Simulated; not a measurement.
Single-point calculation of C6H8AsCu

- system: C6H8AsCu (Cu(AsH3)Ph)
- method: RHF/6-31G

The geometry comes from this level: r2SCAN-D4/def2-SVP.

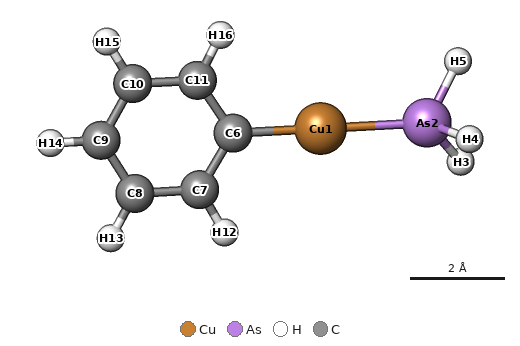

*The structure as given in the input (ball-and-stick view, seen at a tilt; atoms are numbered from 1 in the order of the input). Sticks mark near contacts.*

Bond lengths as drawn: As–Cu 2.29 Å, As–H 1.51 Å, C–C 1.40 to 1.41 Å, C–Cu 1.89 Å and C–H 1.09 to 1.10 Å.

Input
```yaml
crystal:
  periodic: [false, false, false]
  atoms:
    - {symbol: Cu, position_ang: [-0.019746, -0.063131, 1.734737]}
    - {symbol: As, position_ang: [-0.028235, -0.060919, 4.025075]}
    - {symbol: H, position_ang: [-1.040852, -0.866195, 4.809982]}
    - {symbol: H, position_ang: [-0.227560, 1.238747, 4.774121]}
    - {symbol: H, position_ang: [1.189758, -0.516564, 4.798530]}
    - {symbol: C, position_ang: [-0.002361, -0.022470, -0.157173]}
    - {symbol: C, position_ang: [-1.192687, -0.090820, -0.915690]}
    - {symbol: C, position_ang: [-1.187565, -0.051483, -2.315147]}
    - {symbol: C, position_ang: [0.021255, 0.057801, -3.009564]}
    - {symbol: C, position_ang: [1.218414, 0.126174, -2.290171]}
    - {symbol: C, position_ang: [1.200414, 0.086033, -0.890850]}
    - {symbol: H, position_ang: [-2.161465, -0.175648, -0.407775]}
    - {symbol: H, position_ang: [-2.132664, -0.105719, -2.866984]}
    - {symbol: H, position_ang: [0.030343, 0.089135, -4.103899]}
    - {symbol: H, position_ang: [2.172449, 0.211997, -2.822272]}
    - {symbol: H, position_ang: [2.160491, 0.143064, -0.362930]}
basis:
  gaussian: {orbitals: 6-31G}
hamiltonian: {xc: hf}
scf: {omitted_lower_state_checks: [starts]}
output: {orbitals: {seedname: orbitals}}
```

Run on 2 CPU threads, shared host.

Launch command:
```bash
dft run in.yaml --threads 2 --pin off --events-out ev --progress --plain --max-ram 32768MiB --backend cpu
```

The program's output
```
Functional definition: HF
  name "HF"
  cite "Fock, Z. Phys. 61, 126 (1930) doi:10.1007/BF01340294"
  parent pbe
  exchange = exact_x
  correlation = 0
these checks for a lower state are left out or cut short: starts
1550 factors; integrals over basis functions are off by at most 3.1e-4 eV
mean field evaluation 1: about -111673.5347 eV, gradient 6.1e1 eV
mean field evaluation 2: about -111673.7802 eV, gradient 6.1e1 eV
mean field evaluation 4: about -111680.9034 eV, gradient 7.3e0 eV
mean field evaluation 8: about -111681.1228 eV, gradient 5.5e-1 eV
mean field -111681.12529587 eV, -4104.2056544377 hartree, gradient 1.7e-5 eV, S^2 0.000000; 0 other end points of the search recorded, 0 dependent functions left out
reference -111681.12529587 eV, -4104.2056544377 hartree; 53, 53 occupied and 75, 75 virtual orbitals, 1550 factors
Total energy: -111681.12529587 eV, -4104.2056544377 hartree
Checks for a lower state left out: starts
```

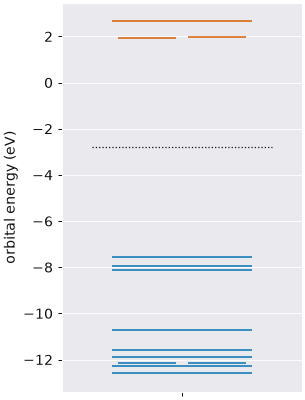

*Orbital energies near the frontier; the dotted line parts filled from empty levels, and levels within 0.02 eV of each other stand side by side.*

Highest filled −7.55 eV, lowest empty 1.94 eV, 9.49 eV apart.

Key numbers

- outcome: converged
- total energy: −111681.1253 eV
- SCF solution under orbital rotations: stable
- HOMO: −7.55 eV
- LUMO: 1.94 eV
- wall time: 2.7 s (CPU time 5 s)
- peak memory: 0.59 GiB

Hardware used: 2 threads of AMD EPYC 7R13. The machine was shared with other jobs. The program was a development build.
